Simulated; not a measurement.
# How CuAl₂ reflects light

Khatyrkite (CuAl₂) in the tetragonal space group I4/mcm, with a = 6.067 Å and c = 4.877 Å. The program computed the response with LDA, from independent transitions between the bands, on a mesh of 6 × 6 × 6 k-points. The carriers enter as a Drude term with a damping of 0.03 eV, which is set by hand. The field points across the optic axis.

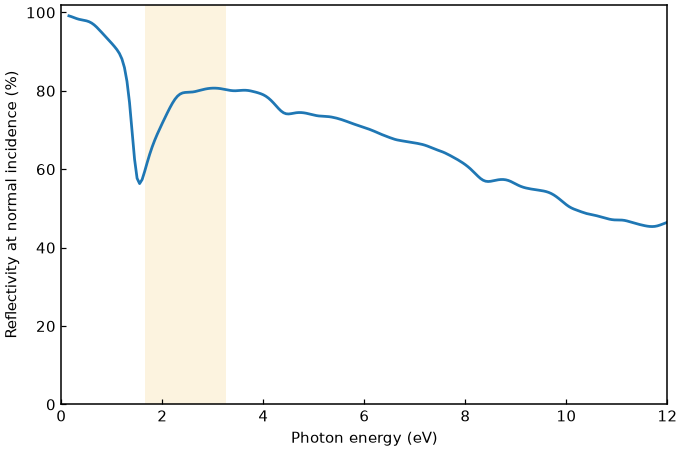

At 0.5 eV the metal reflects 98 % of the light. Within the visible range (shaded) the value runs between 59 and 81 %. Reflectivity falls under one half at 10.2 eV. The carriers alone would have a plasma energy of 8.7 eV; transitions between bands shape the curve as well.

The mesh is coarse for a metal, so the part at low energy may not be settled. Local fields are left out.

Cost of the run (SCF and optical response, LDA, Al2Cu, 6 atoms, k-mesh 6×6×6, cutoff 420 eV, dense mesh 6×6×6): 28 s of wall time on 4 threads of AMD EPYC 9R14 (Zen 4), shared host.
